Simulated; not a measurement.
# ScAl₃: zone-centre modes as displacements

ScAl₃, cubic, space group Pm3̄m (No. 221); a = 4.105 Å. Drawn are three of the zone-centre modes. The arrows give direction and relative size of each atom's displacement. Modes computed with PBE by linear response (a plane-wave cutoff of 1061 eV and 8 × 8 × 8 k-points).

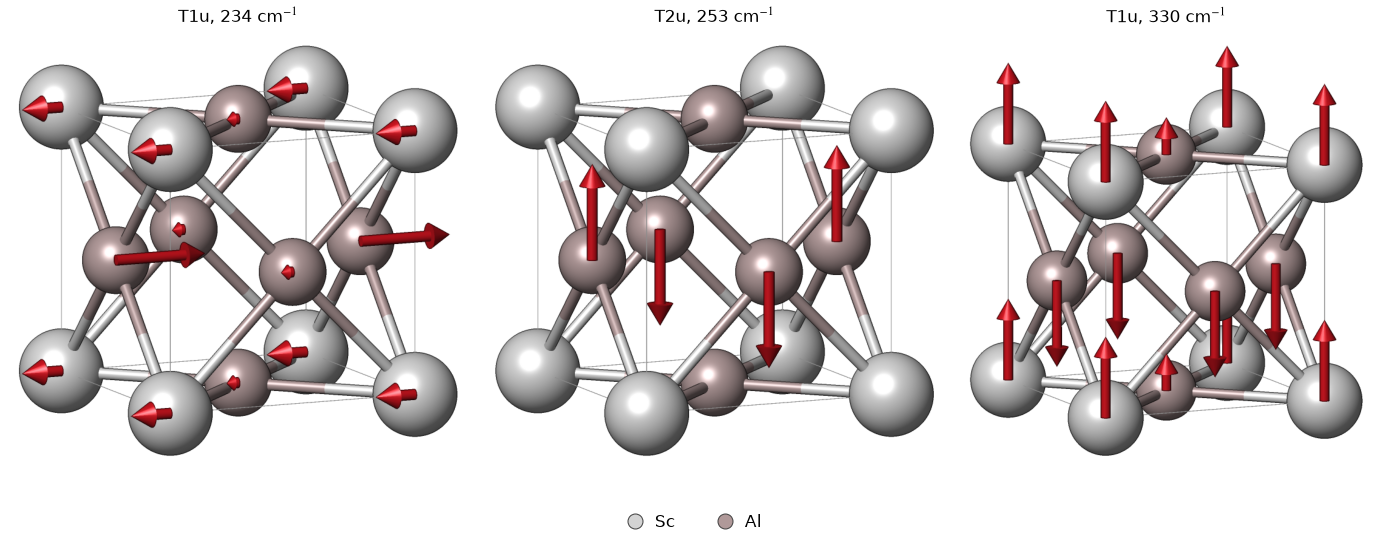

- The T1u mode at 234 cm⁻¹ is threefold, so the motion can also point elsewhere; in it Al has 76 % of the kinetic energy.
- The T2u mode at 253 cm⁻¹ is threefold, so the motion can also point elsewhere; in it the Sc atom stays at rest and the Al atoms move.
- The T1u mode at 330 cm⁻¹ is threefold, so the motion can also point elsewhere; in it Al has 60 % of the kinetic energy.

Cost of the run (DFPT phonons, PBE, ScAl3, 4 atoms, k-mesh 8×8×8, cutoff 1061.2 eV): 33 s of wall time on 4 threads of Arm Neoverse V2, shared host.
